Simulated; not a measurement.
# Which axis? Three views of ZrPbO₃

ZrPbO₃, trigonal, space group R3̄c (No. 167); a = 5.842 Å and c = 14.160 Å. This is the relaxed structure, by PBEsol.

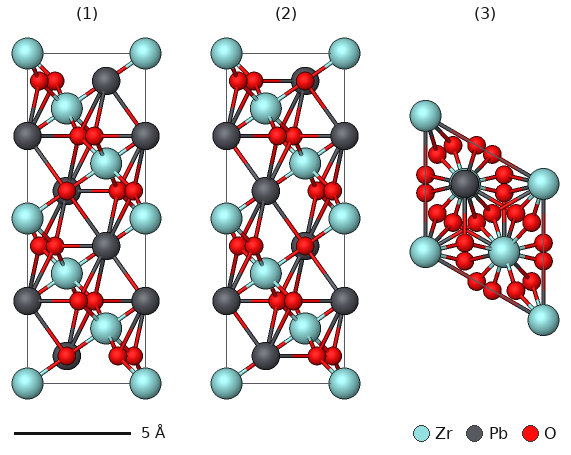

## Exercises

1. Which panel looks down c?

## Answers

1. Panel (3). Down c the outline of a hexagonal cell is a rhombus with angles of 60° and 120°, 5.84 Å on a side. The other two show rectangles of 5.06 by 14.16 Å, since a and b make an angle of 120° and so one of them is seen foreshortened.

Atoms that lie behind one another merge in such a view: the 50 balls drawn show at 30 places down a, 30 places down b and 28 places down c.

The structure is taken as given: this run doesn't tell whether it is the form that the compound takes at room conditions.

The run (cell relaxation, PBEsol, ZrPbO3, 10 atoms, k-mesh 6×6×6, cutoff 420 eV) took 9.5 s on 4 threads of Intel Xeon Platinum 8259CL at 2.50GHz (Skylake/Cascade Lake), shared host.
